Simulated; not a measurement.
# 1T-CdBr₂ monolayer stretched by 4 %: density of states by element and shell

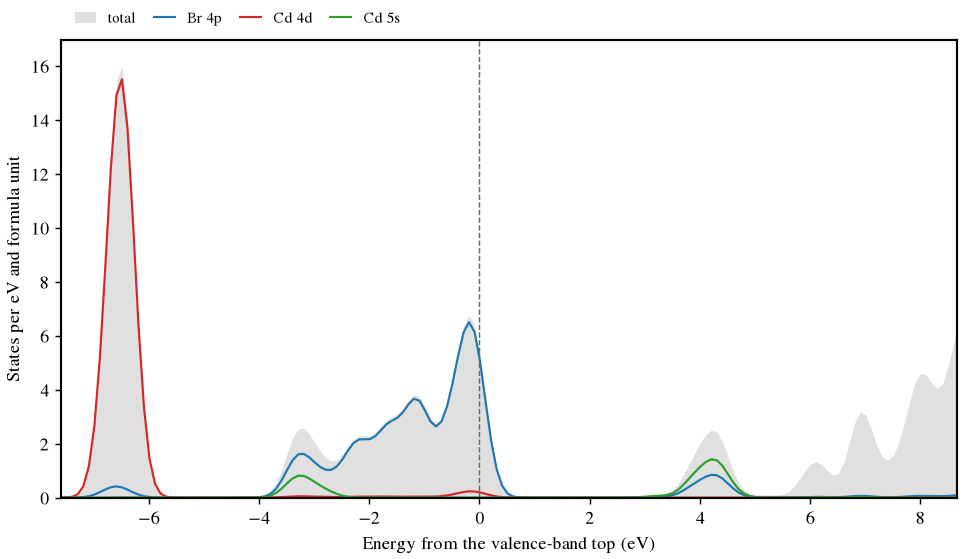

1T-CdBr₂ monolayer stretched by 4 %, a = 4.108 Å in the plane. A PBEsol calculation by the program (a plane-wave cutoff of 420 eV and 6 × 6 × 1 k-points). The curves are smoothed (Gaussian, σ = 0.2 eV). Zero is the top of the valence band. Much of the empty weight without a curve is what the projection leaves unassigned; the run counts them as Cd 5p, though other empty shells have a part in them.

At the top of the valence band, within 1 eV of its edge, the states are almost purely Br 4p (96 %). Above the gap of 3.2 eV, the first 1.5 eV of empty states are a mix of Cd 5s (57 %) and Br 4p (33 %). Two groups of filled states stand apart in the plot, 2.6 eV from each other: 12 electrons per formula unit between −3.6 and 0.0 eV (Br 4p leads) and 10 electrons per formula unit between −7.0 and −6.2 eV (Cd 4d leads). The tallest filled peak in the plot stands near −6.5 eV and is nearly all Cd 4d (97 %).

PBEsol puts filled localised shells such as Cd 4d too high; measured ones lie deeper as a rule. PBEsol as a rule gives too small a gap.

Run time: 12 s on 4 threads of Intel Xeon at 2.50GHz (Skylake/Cascade Lake), shared host (SCF, states at listed k-points and DOS, PBEsol, CdBr2, 3 atoms, k-mesh 6×6×1, cutoff 420 eV).
